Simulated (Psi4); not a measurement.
# A workflow on C2H3ClO (acetyl chloride)

Wanted: a structure relaxation (singlet C2H3ClO, B3LYP-D4/6-31G*), then a single-point energy (doublet C2H3ClO+, UB3LYP-D4/6-31G*), then a geometry optimisation (doublet C2H3ClO+, UB3LYP-D4/6-31G*), then a single-point energy (singlet C2H3ClO, B3LYP-D4/6-31G*) of C2H3ClO. 

The results are computed with Psi4 1.11.

**What was measured.**

NIST CCCBDB quotes, for the gas: dipole moment 2.72 D.

How close the calculation comes is told below.

## Step 1: The system as given

C2H3ClO: 7 atoms, total charge 0, spin state singlet. SMILES: `CC(=O)Cl`. The shape is that of a PBE0-D4/def2-TZVP optimisation. The run starts from this shape.

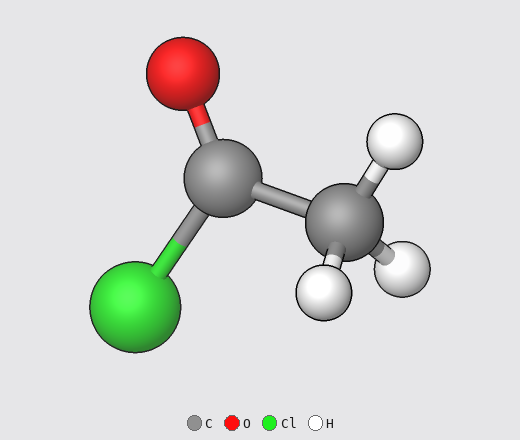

Viewed from a chosen angle; carbon grey, oxygen red, chlorine green, hydrogen white.

## Step 2: A geometry optimisation at B3LYP-D4/6-31G(d) (density fitting, Cartesian functions) (run 1)

Contents of c2h3clo.xyz:

```xyz
7
C2H3ClO
C      0.144710     0.666770     0.108700
C      0.017280    -0.815930     0.021550
O      0.681540    -1.630880     0.555040
Cl    -1.337090    -1.306820    -1.047030
H      0.973300     0.921250     0.767410
H     -0.788440     1.089970     0.484050
H      0.308710     1.075650    -0.889730
```

Contents of run.py:

```python
import psi4

psi4.set_memory(1600000000)
psi4.set_num_threads(1)
psi4.set_output_file('output.dat', False)

with open('c2h3clo.xyz') as f:
    atoms = ''.join(f.readlines()[2:])
mol = psi4.geometry('0 1\n' + atoms + '')

psi4.set_options(dict(basis='6-31G*'))

E = psi4.optimize("B3LYP-D4")
print('E =', round(E, 9))
print(mol.to_string(dtype='xyz', units='Angstrom'))
for k, v in sorted(psi4.core.scalar_variables().items()):
    print(f'{k:45s} {v:18.10f}')
```

Run with:

```console
$ python run.py
```

output.dat:

```text
[...]
  Running in c1 symmetry.
[...]
  Nuclear repulsion =  149.658224700313241
[...]
  Multiplicity = 1
[...]
  Nalpha       = 20
  Nbeta        = 20
[...]
    Number of basis functions: 70
[...]
   @DF-RKS iter   1:  -613.24081373368949   -1.83582e-01   9.93606e-03 DIIS/ADIIS
[...]
   @DF-RKS iter   8:  -613.45312099540922   -1.02318e-12   3.85755e-09 DIIS
[...]
  @DF-RKS Final Energy:  -613.45312099540922
   => Energetics <=
    Nuclear Repulsion Energy =            147.7163817693001704
    One-Electron Energy =               -1136.3356293788419862
    Two-Electron Energy =                 414.5106060673321053
    DFT Exchange-Correlation Energy =     -39.3372631466028153
    Empirical Dispersion Energy =          -0.0072163065966419
    VV10 Nonlocal Energy =                  0.0000000000000000
    Total Energy =                       -613.4531209954092219
[...]
 Multipole Moments:
 ------------------------------------------------------------------------------------
     Multipole            Electronic (a.u.)      Nuclear  (a.u.)        Total (a.u.)
 ------------------------------------------------------------------------------------
 L = 1.  Multiply by 2.5417464519 to convert [e a0] to [Debye]
 Dipole X            :         -2.4179833            2.5476686            0.1296852
 Dipole Y            :         -4.7385440            5.8622074            1.1236634
 Dipole Z            :         -1.8743047            1.9662945            0.0919898
 Magnitude           :                                                    1.1348567
[...]
  -Total Gradient:
     Atom            X                  Y                   Z
    ------   -----------------  -----------------  -----------------
       1       -0.000012131904     0.000050569207    -0.000001456433
       2        0.000001436179     0.000043250980     0.000006930451
       3        0.000034431376    -0.000022752213     0.000021543662
       4       -0.000009191866    -0.000021324521    -0.000007140134
       5        0.000003444466    -0.000006938706     0.000001889101
       6        0.000003085385    -0.000007284261     0.000001306115
       7        0.000007162822    -0.000008210051    -0.000000986703
[...]
```

On the terminal:

```text
Optimizer: Optimization complete!
E = -613.453120995
7
0 1 C2ClH3O
C                     0.581329674350     1.587654288972     0.446341417731
C                     0.458960151666     0.092212903194     0.363761469810
O                     1.126157376108    -0.729190601441     0.901615418049
Cl                   -0.924243600346    -0.411676165150    -0.730167432911
H                     1.413376391226     1.841972105137     1.106121726581
H                    -0.351805131563     2.013478160080     0.827346316175
H                     0.747740131939     1.999512737852    -0.553644096811

B3LYP-D4(BJ,EEQ)ATM DISPERSION CORRECTION ENERGY      -0.0072163066
CURRENT ENERGY                                   -613.4531209954
CURRENT REFERENCE ENERGY                         -613.4531209954
DD SOLVATION ENERGY                                 0.0000000000
DFT FUNCTIONAL TOTAL ENERGY                      -613.4459046888
DFT TOTAL ENERGY                                 -613.4531209954
DFT VV10 ENERGY                                     0.0000000000
DFT XC ENERGY                                     -39.3372631466
DISPERSION CORRECTION ENERGY                       -0.0072163066
GRID ELECTRONS ALPHA                               20.0000161713
GRID ELECTRONS BETA                                20.0000161713
GRID ELECTRONS TOTAL                               40.0000323427
NUCLEAR REPULSION ENERGY                          147.7163817693
ONE-ELECTRON ENERGY                             -1136.3356293788
OPTIMIZATION ITERATIONS                             6.0000000000
PCM POLARIZATION ENERGY                             0.0000000000
PE ENERGY                                           0.0000000000
SCF ITERATION ENERGY                             -613.4531209954
SCF ITERATIONS                                      8.0000000000
SCF TOTAL ENERGY                                 -613.4531209954
TWO-ELECTRON ENERGY                               414.5106060673
XC GRID RADIAL POINTS                              75.0000000000
XC GRID SPHERICAL POINTS                          302.0000000000
XC GRID TOTAL POINTS                           149062.0000000000
```

Run time: 31 s. Hardware: 1 thread of Intel Xeon at 2.60GHz (Ice Lake), shared host; peak memory 0.53 GiB.

The path in brief:

```
step  energy from the first frame kept (eV)  largest force (eV/Å)
   0                                 0.0000                1.1335
   1                                -0.0202                0.2547
   2                                -0.0211                0.1665
   3                                -0.0169                0.3741
   4                                -0.0215                0.0339
   5                                -0.0216                0.0027
```

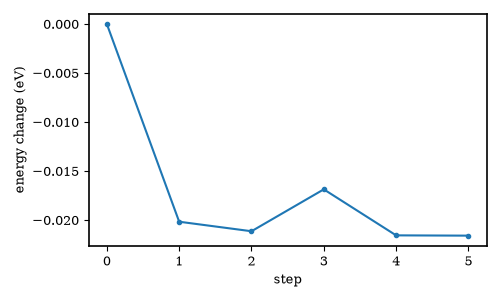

Energy along the run.

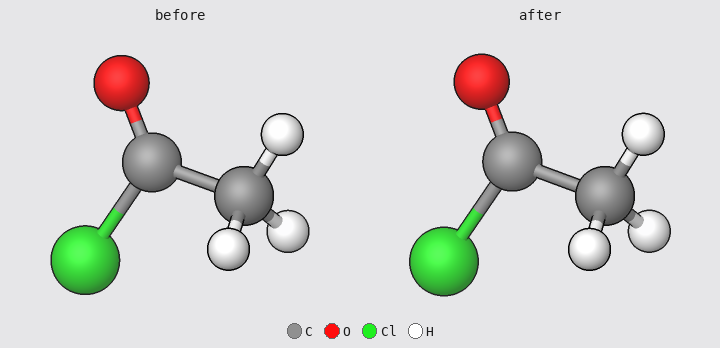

Before and after, at one scale.

After the run. Bond lengths: C1–C2 1.503 Å, C2–O3 1.187 Å, C2–Cl4 1.834 Å, C1–H5 1.092 Å, C1–H6 1.094 Å, C1–H7 1.094 Å. Angles: C1–C2–O3 128.2°, C1–C2–Cl4 111.6°, O3–C2–Cl4 120.3°, C2–C1–H5 109.1°, C2–C1–H6 109.7°, C2–C1–H7 109.7°, H5–C1–H6 110.4°, H5–C1–H7 110.4°, H6–C1–H7 107.5°.

## Step 3: The doublet cation: a single-point energy at UB3LYP-D4/6-31G(d) (density fitting, Cartesian functions) (run 2)

Contents of input.dat:

```
memory 1.6 GB

molecule molecule1 {
  1 2
  C
  C 1 R2
  O 2 R3 1 A3
  Cl 2 R4 3 A4 1 D4
  H 1 R5 2 A5 3 D5
  H 1 R6 5 A6 2 D6
  H 1 R7 5 A7 6 D7

  R2 = 1.502711
  R3 = 1.187073
  A3 = 128.16591
  R4 = 1.834077
  A4 = 120.26644
  D4 = 179.98829
  R5 = 1.091919
  A5 = 109.08921
  D5 = -0.0659
  R6 = 1.094181
  A6 = 110.41423
  D6 = 120.61601
  R7 = 1.094208
  A7 = 110.405
  D7 = 118.79155
  symmetry c1
}

set globals {
  reference uks
}

E = energy('b3lyp-d4/6-31G*')
```

Run with:

```console
$ psi4 -n 1 input.dat output.dat
```

output.dat:

```text
[...]
  Running in c1 symmetry.
[...]
  Nuclear repulsion =  147.716363763970520
[...]
  Multiplicity = 2
[...]
  Nalpha       = 20
  Nbeta        = 19
[...]
    Number of basis functions: 70
[...]
   @DF-UKS iter   1:  -612.76650234405270    2.18496e-01   1.04825e-02 ADIIS/DIIS
[...]
   @DF-UKS iter  14:  -613.05124793324285   -6.57724e-09   3.80784e-07 DIIS
[...]
   @S^2 Observed:                7.616786844E-01
[...]
    Orbital Energies [Eh]
    ---------------------
    Alpha Occupied:
       1A   -101.844703     2A    -19.570779     3A    -10.641777
       4A    -10.462070     5A     -9.758666     6A     -7.527738
       7A     -7.511285     8A     -7.511232     9A     -1.452297
      10A     -1.133234    11A     -1.021405    12A     -0.855883
      13A     -0.805446    14A     -0.767682    15A     -0.765037
      16A     -0.664567    17A     -0.661587    18A     -0.635241
      19A     -0.593497    20A     -0.586402
    Alpha Virtual:
      21A     -0.325643    22A     -0.260753    23A     -0.101757
      24A     -0.072653    25A     -0.053732    26A     -0.019131
[...]
  @DF-UKS Final Energy:  -613.05124793324285
   => Energetics <=
    Nuclear Repulsion Energy =            147.7163637639705200
    One-Electron Energy =               -1124.9850690364230559
    Two-Electron Energy =                 403.2423797120480344
    DFT Exchange-Correlation Energy =     -39.0188374950213799
    Empirical Dispersion Energy =          -0.0060848778171076
    VV10 Nonlocal Energy =                  0.0000000000000000
    Total Energy =                       -613.0512479332429621
  UHF NO Occupations:
  HONO-2 :   18  A 1.9990193
  HONO-1 :   19  A 1.9958179
[...]
 Multipole Moments:
 ------------------------------------------------------------------------------------
     Multipole            Electronic (a.u.)      Nuclear  (a.u.)        Total (a.u.)
 ------------------------------------------------------------------------------------
 L = 1.  Multiply by 2.5417464519 to convert [e a0] to [Debye]
 Dipole X            :         -0.0003204            0.0002759           -0.0000445
 Dipole Y            :          2.2640631           -2.6282420           -0.3641788
 Dipole Z            :          4.9827124           -6.1493709           -1.1666585
 Magnitude           :                                                    1.2221777
[...]
```

It took 12 s on 1 thread of Intel Xeon at 2.60GHz (Ice Lake), shared host; peak memory 0.5 GiB.

## Step 4: The doublet cation: a geometry optimisation at UB3LYP-D4/6-31G(d) (density fitting, Cartesian functions) (run 3)

Contents of calc.py:

```python
import psi4

psi4.set_memory('1600 MB')
psi4.set_num_threads(1)
psi4.set_output_file('c2h3clo.out', False)

geom = psi4.geometry("""
1 2
C
C 1 1.502711
O 2 1.187073 1 128.16591
Cl 2 1.834077 3 120.26644 1 179.98829
H 1 1.091919 2 109.08921 3 -0.0659
H 1 1.094181 5 110.41423 2 120.61601
H 1 1.094208 5 110.405 6 118.79155
symmetry c1
""")

psi4.set_options({
    'basis': '6-31G*',
    'reference': 'uks',
})

e = psi4.optimize('b3lyp-d4')
print(f'total energy {e:.8f} hartree = {e * 27.211386:.5f} eV')
geom.save_xyz_file('final.xyz', False)
for k, v in sorted(psi4.core.scalar_variables().items()):
    print(f'{k:45s} {v:18.10f}')
```

Run with:

```console
$ python calc.py
```

c2h3clo.out:

```text
[...]
  Running in c1 symmetry.
[...]
  Nuclear repulsion =  147.716363763970520
[...]
  Multiplicity = 2
[...]
  Nalpha       = 20
  Nbeta        = 19
[...]
    Number of basis functions: 70
[...]
   @DF-UKS iter   1:  -612.76650234405270    2.18496e-01   1.04825e-02 ADIIS/DIIS
[...]
   @DF-UKS iter  12:  -613.06164736005417   -8.75389e-12   9.02518e-09 DIIS
[...]
   @S^2 Observed:                7.577761724E-01
[...]
  @DF-UKS Final Energy:  -613.06164736005417
   => Energetics <=
    Nuclear Repulsion Energy =            150.8732947500441526
    One-Electron Energy =               -1131.2616810760423505
    Two-Electron Energy =                 406.3668953528682550
    DFT Exchange-Correlation Energy =     -39.0340656027941293
    Empirical Dispersion Energy =          -0.0060907841300919
    VV10 Nonlocal Energy =                  0.0000000000000000
    Total Energy =                       -613.0616473600541667
  UHF NO Occupations:
  HONO-2 :   18  A 1.9987026
  HONO-1 :   19  A 1.9980159
[...]
 Multipole Moments:
 ------------------------------------------------------------------------------------
     Multipole            Electronic (a.u.)      Nuclear  (a.u.)        Total (a.u.)
 ------------------------------------------------------------------------------------
 L = 1.  Multiply by 2.5417464519 to convert [e a0] to [Debye]
 Dipole X            :          0.0004579           -0.0005839           -0.0001260
 Dipole Y            :          1.9337624           -2.0515648           -0.1178024
 Dipole Z            :          5.3850719           -6.5806382           -1.1955663
 Magnitude           :                                                    1.2013560
[...]
  -Total Gradient:
     Atom            X                  Y                   Z
    ------   -----------------  -----------------  -----------------
       1        0.000010301148    -0.000061731419     0.000255864685
       2       -0.000023095766     0.000006892879    -0.000150341880
       3        0.000007116872     0.000084894431     0.000034754647
       4        0.000005544753    -0.000146656468    -0.000088151742
       5        0.000000201747     0.000025667627    -0.000032363961
       6        0.000009689089     0.000034160205    -0.000025138811
       7       -0.000009820538     0.000033617019    -0.000019713489
[...]
```

The script printed:

```text
Optimizer: Optimization complete!
total energy -613.06164736 hartree = -16682.25713 eV
B3LYP-D4(BJ,EEQ)ATM DISPERSION CORRECTION ENERGY      -0.0060907841
CURRENT ENERGY                                   -613.0616473601
CURRENT REFERENCE ENERGY                         -613.0616473601
DD SOLVATION ENERGY                                 0.0000000000
DFT FUNCTIONAL TOTAL ENERGY                      -613.0555565759
DFT TOTAL ENERGY                                 -613.0616473601
DFT VV10 ENERGY                                     0.0000000000
DFT XC ENERGY                                     -39.0340656028
DISPERSION CORRECTION ENERGY                       -0.0060907841
GRID ELECTRONS ALPHA                               19.9999935547
GRID ELECTRONS BETA                                18.9999935369
GRID ELECTRONS TOTAL                               38.9999870916
NUCLEAR REPULSION ENERGY                          150.8732947500
ONE-ELECTRON ENERGY                             -1131.2616810760
OPTIMIZATION ITERATIONS                             9.0000000000
PCM POLARIZATION ENERGY                             0.0000000000
PE ENERGY                                           0.0000000000
SCF ITERATION ENERGY                             -613.0616473601
SCF ITERATIONS                                     12.0000000000
SCF TOTAL ENERGY                                 -613.0616473601
TWO-ELECTRON ENERGY                               406.3668953529
XC GRID RADIAL POINTS                              75.0000000000
XC GRID SPHERICAL POINTS                          302.0000000000
XC GRID TOTAL POINTS                           149045.0000000000
```

It took 91 s on 1 thread of Intel Xeon at 2.60GHz (Ice Lake), shared host; peak memory 0.55 GiB.

Steps, from the record of the run:

```
step  energy from the first frame kept (eV)  largest force (eV/Å)
   0                                 0.0000                3.0020
   1                                -0.1987                2.1048
   2                                -0.2666                0.7470
   3                                -0.2784                0.4170
   4                                -0.2804                0.2021
   5                                -0.2629                0.7971
   6                                -0.2825                0.1128
   7                                -0.2828                0.0649
   8                                -0.2830                0.0135
```

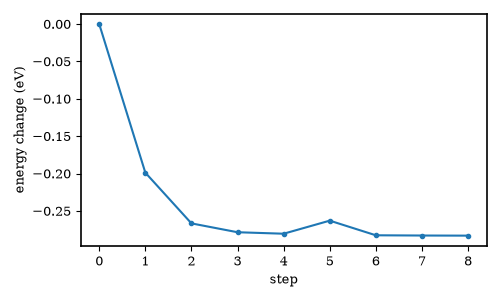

Energy along the run.

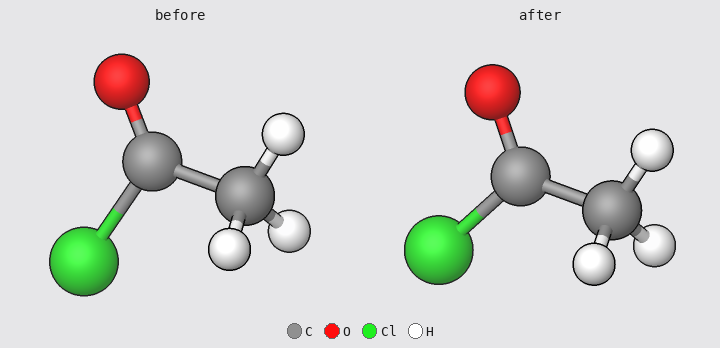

Before and after, at one scale.

After the run. Bond lengths: C1–C2 1.482 Å, C2–O3 1.230 Å, C2–Cl4 1.716 Å, C1–H5 1.093 Å, C1–H6 1.100 Å, C1–H7 1.100 Å. Angles: C1–C2–O3 125.3°, C1–C2–Cl4 124.3°, O3–C2–Cl4 110.4°, C2–C1–H5 110.9°, C2–C1–H6 107.8°, C2–C1–H7 107.8°, H5–C1–H6 110.8°, H5–C1–H7 110.8°, H6–C1–H7 108.5°.

## Step 5: The energy at B3LYP-D4/6-31G(d) (density fitting, Cartesian functions) (run 4)

Contents of job.inp:

```
memory 1.6 GB

molecule geom {
  0 1
  C      0.050484     0.808411     0.032529
  C     -0.070228    -0.666766    -0.048932
  O      0.653791    -1.471784     0.533886
  Cl    -1.253009    -1.491002    -0.979777
  H      0.877296     1.097170     0.686331
  H     -0.903650     1.203254     0.410988
  H      0.206783     1.189540    -0.987186
}


e, wfn = energy("b3lyp-d4/6-31G*", return_wfn=True)
```

Run with:

```console
$ psi4 -i job.inp -o job.out -n 1
```

job.out:

```text
[...]
  Running in c1 symmetry.
[...]
  Nuclear repulsion =  150.873298801142425
[...]
  Multiplicity = 1
[...]
  Nalpha       = 20
  Nbeta        = 20
[...]
    Number of basis functions: 70
[...]
   @DF-RKS iter   1:  -613.20998628379141   -1.46486e-01   1.02887e-02 ADIIS/DIIS
[...]
   @DF-RKS iter   9:  -613.43883613129447   -7.30280e-08   8.65119e-07 DIIS
[...]
    Orbital Energies [Eh]
    ---------------------
    Doubly Occupied:
       1A   -101.556225     2A    -19.161363     3A    -10.337476
       4A    -10.226908     5A     -9.475379     6A     -7.238540
       7A     -7.230228     8A     -7.228760     9A     -1.064869
      10A     -0.866660    11A     -0.775611    12A     -0.566203
      13A     -0.492898    14A     -0.478617    15A     -0.466774
      16A     -0.418227    17A     -0.395983    18A     -0.335433
      19A     -0.321656    20A     -0.273579
[...]
  @DF-RKS Final Energy:  -613.43883613129447
   => Energetics <=
    Nuclear Repulsion Energy =            150.8732988011424254
    One-Electron Energy =               -1142.6916126512005576
    Two-Electron Energy =                 417.7404651720441393
    DFT Exchange-Correlation Energy =     -39.3537619684781461
    Empirical Dispersion Energy =          -0.0072254848022942
    VV10 Nonlocal Energy =                  0.0000000000000000
    Total Energy =                       -613.4388361312943516
[...]
 Multipole Moments:
 ------------------------------------------------------------------------------------
     Multipole            Electronic (a.u.)      Nuclear  (a.u.)        Total (a.u.)
 ------------------------------------------------------------------------------------
 L = 1.  Multiply by 2.5417464519 to convert [e a0] to [Debye]
 Dipole X            :         -2.2990710            2.1341618           -0.1649092
 Dipole Y            :         -5.1900950            6.3478633            1.1577682
 Dipole Z            :         -1.7744206            1.6320818           -0.1423388
 Magnitude           :                                                    1.1780843
[...]
```

It took 6.9 s on 1 thread of Intel Xeon at 2.60GHz (Ice Lake), shared host; peak memory 0.49 GiB.

## Step 6: Summary of results

| quantity | value |
| --- | --- |
| run 1, B3LYP-D4/6-31G*: total energy at the end | -613.45312 Eh |
| run 1, B3LYP-D4/6-31G*: dipole moment | 2.88 D |
| run 1, B3LYP-D4/6-31G*: HOMO energy | -8.17 eV |
| run 1, B3LYP-D4/6-31G*: LUMO energy | -1.13 eV |
| run 1, B3LYP-D4/6-31G*: HOMO–LUMO gap | 7.04 eV |
| run 1, B3LYP-D4/6-31G*: dispersion energy | -18.95 kJ/mol |
| doublet cation, run 2: total energy | -613.05125 Eh |
| doublet cation, run 2: HOMO energy (highest over α and β) | -15.69 eV |
| doublet cation, run 2: LUMO energy (lowest over α and β) | -13.63 eV |
| doublet cation, run 2: dispersion energy | -15.98 kJ/mol |
| doublet cation, run 2: ⟨S²⟩ | 0.762 |
| doublet cation, run 3: total energy at the end | -613.06165 Eh |
| doublet cation, run 3: HOMO energy (highest over α and β) | -16.08 eV |
| doublet cation, run 3: LUMO energy (lowest over α and β) | -13.00 eV |
| doublet cation, run 3: dispersion energy | -15.99 kJ/mol |
| doublet cation, run 3: ⟨S²⟩ | 0.758 |
| run 4, B3LYP-D4/6-31G*: total energy | -613.43884 Eh |
| run 4, B3LYP-D4/6-31G*: dipole moment | 2.99 D |
| run 4, B3LYP-D4/6-31G*: HOMO energy | -7.44 eV |
| run 4, B3LYP-D4/6-31G*: LUMO energy | -1.09 eV |
| run 4, B3LYP-D4/6-31G*: HOMO–LUMO gap | 6.36 eV |
| run 4, B3LYP-D4/6-31G*: dispersion energy | -18.97 kJ/mol |
| adiabatic ionisation energy (to the doublet cation, no zero-point term) | 10.653 eV |

In words: The adiabatic ionisation energy (to the doublet cation, no zero-point term) is 10.65 eV (1028 kJ/mol). The optimisation (run 1, B3LYP-D4/6-31G*) took 6 steps and changed the energy by -0.022 eV. At B3LYP-D4/6-31G*: Experiment gives 2.72 D for the dipole moment (NIST CCCBDB), so the computed value is 0.16 D (6 %) too high. The optimisation (doublet cation, run 3) took 9 steps and changed the energy by -0.283 eV.
